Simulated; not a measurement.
Single-point calculation of SiH$_{3}$

System: SiH$_{3}$, multiplicity 2.
Method: UKS r2SCAN0-D4/def2-TZVPP.

The geometry comes from this level: PBE0-D4/def2-TZVP.

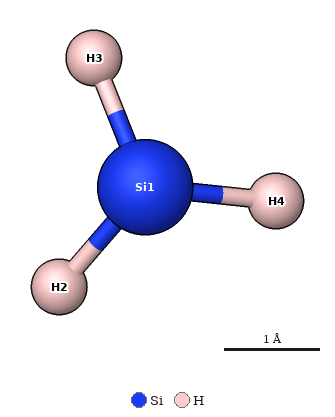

**Figure 1.** The structure (ball-and-stick view, seen on its broad side; atoms are numbered from 1 in the order of the input).

**Input**
```yaml
crystal:
  periodic: [false, false, false]
  atoms:
    - {symbol: Si, position_ang: [-0.759555, -0.620519, -2.269876]}
    - {symbol: H, position_ang: [-0.042977, 0.668954, -2.450685]}
    - {symbol: H, position_ang: [-0.451803, -1.566364, -3.374210]}
    - {symbol: H, position_ang: [-2.224435, -0.407728, -2.136442]}
basis:
  gaussian: {orbitals: def2-TZVPP}
magnetization: {spin_polarized: true, initial_magnetization: 1}
hamiltonian: {xc: {name: r2SCAN0}, dispersion: d4}
```

Machine: 8 threads of Arm Neoverse V1, 23 GiB of memory available, shared host.

Launch command:
```bash
dft run in.yaml --threads 8 --pin off --events-out ev --progress --plain --max-ram 19148MiB
```

**The program's output**
```
Functional definition: r2SCAN0
  name "r2SCAN0"
  cite "Bursch, Neugebauer, Ehlert & Grimme, J. Chem. Phys. 156, 134105 (2022) doi:10.1063/5.0086040"
  cite "Furness, Kaplan, Ning, Perdew & Sun, J. Phys. Chem. Lett. 11, 8208 (2020) doi:10.1021/acs.jpclett.0c02405"
  cite "Furness, Kaplan, Ning, Perdew & Sun, J. Phys. Chem. Lett. 11, 9248 (2020) doi:10.1021/acs.jpclett.0c03077"
  parent r2scan
  parameter a = 0.25
  parameter k0 = 0.174
  parameter k1 = 0.065
  parameter a1 = 4.9479
  exchange = (1 - a)*r2scan_x(k0 = k0, k1 = k1, a1 = a1) + a*exact_x
  correlation = r2scan_c
468 factors; their error is unknown
mean field evaluation 1: about -7923.7419 eV, gradient 6.5e0 eV
mean field evaluation 2: about -7924.0292 eV, gradient 2.6e0 eV
mean field evaluation 4: about -7924.0647 eV, gradient 1.0e-1 eV
mean field evaluation 8: about -7924.0796 eV, gradient 1.1e-2 eV
mean field -7924.07958683 eV, -291.2045536818 hartree, gradient 4.7e-5 eV, S^2 0.754660; 0 other end points of the search recorded, 0 dependent functions left out
reference -7924.07959677 eV, -291.2045540471 hartree; 9, 8 occupied and 75, 76 virtual orbitals, 468 factors
Total energy: -7924.08845359 eV, -291.2048795293 hartree
```

**Key numbers**

| quantity | value |
| --- | --- |
| outcome | converged |
| total energy | −7924.0885 eV |
| mean-field energy | −7924.0796 eV |
| dispersion energy | −0.0089 eV |
| ⟨S²⟩ | 0.755 |
| SCF solution under orbital rotations | stable |
| wall time | 0.7 s (CPU time 2.9 s) |
| peak memory | 0.53 GiB |
